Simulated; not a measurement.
# Rb: vibrational heat capacity

Rb, cubic, space group Im3̄m (No. 229), a = 5.605 Å. The phonons behind the curve were computed with PBEsol by density-functional perturbation theory on 4 × 4 × 4 wavevectors.

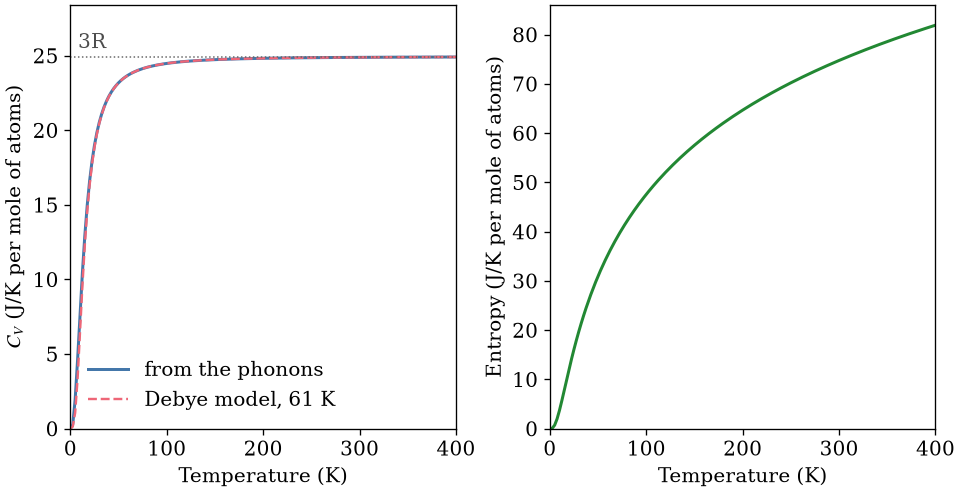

At 300 K the heat capacity is 24.9 J/K per mole of atoms, 100 % of the classical 3R = 24.9. Half of 3R is reached at 15 K and 90 % at 41 K. The highest phonon frequency is 48 cm⁻¹, which corresponds to 69 K: far below that temperature the stiffest modes are hardly excited. The dashed line is a Debye model with 61 K, taken from the second moment of the spectrum. It departs most near 8 K, where it is 1.3 J/K lower than the sum over the computed modes. The vibrational entropy at 300 K is 74.8 J/K per mole of atoms. The calculation is harmonic and at constant volume, so a measured heat capacity at constant pressure lies somewhat higher at high temperature.

Cost of the run (DFPT phonons, PBEsol, Rb, 1 atom, k-mesh 16×16×16, cutoff 420 eV, q-mesh 4×4×4): 2.8 min of wall time on 4 threads of Intel Xeon Platinum 8488C (Sapphire Rapids), shared host.
